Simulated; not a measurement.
# Reflection and absorption of MoTe₂

MoTe₂, hexagonal, space group P6₃/mmc (No. 194), with a = 3.518 Å and c = 13.974 Å. The response was computed with LDA, for independent particles, on a mesh of 9 × 9 × 2 k-points, with Gaussian lines of 0.17 eV full width. The curves follow from the dielectric function for the field across the optic axis.

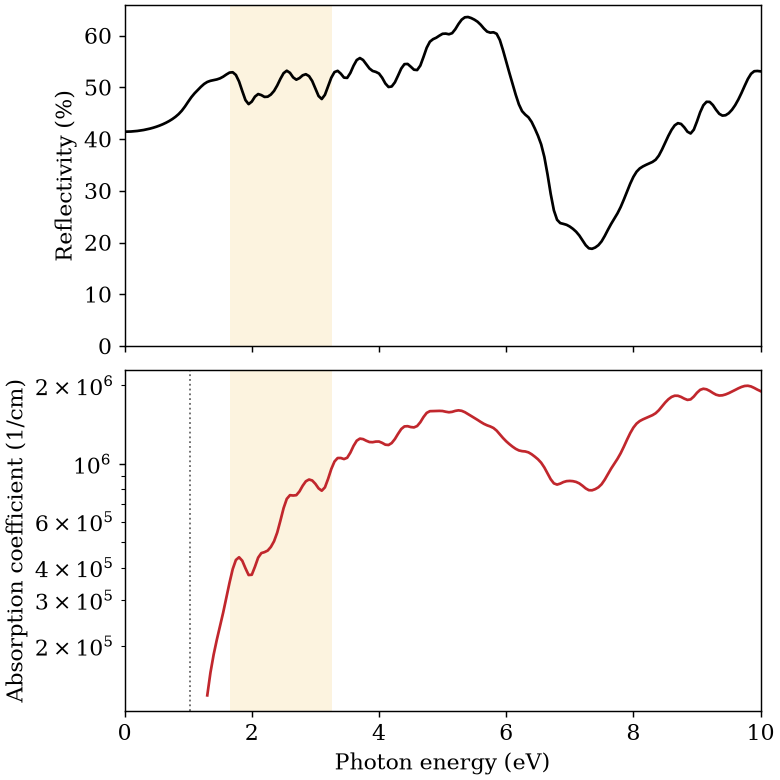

At normal incidence a surface in air reflects 41.4 % of light far below the gap, as long as the ions hold still. In the range shown reflectivity peaks at 5.4 eV with 64 %. The dotted line marks the smallest vertical gap on the mesh, 1.03 eV. The absorption curve is drawn from 1.3 eV on, since nearer the gap the width of the lines shapes it. At 2.5 eV the coefficient is 680000 per cm, so the intensity falls to 1/e within 14.8 nm. Visible light is shaded.

Small bumps, above all near the onset, can be left over from the k-mesh. Local fields are left out. The smallest gap of all, 0.82 eV on the mesh, is indirect; the weak absorption that sets in there needs phonons and is missing here. LDA as a rule gives too small a gap, while the missing spin–orbit coupling, sizeable for Te, as a rule widens it.

Cost of the run (SCF and optical response, LDA, Te2Mo, 6 atoms, k-mesh 7×7×2, cutoff 420 eV, dense mesh 9×9×2): 73 s of wall time on 4 threads of Intel Xeon 6975P-C (Granite Rapids), shared host.
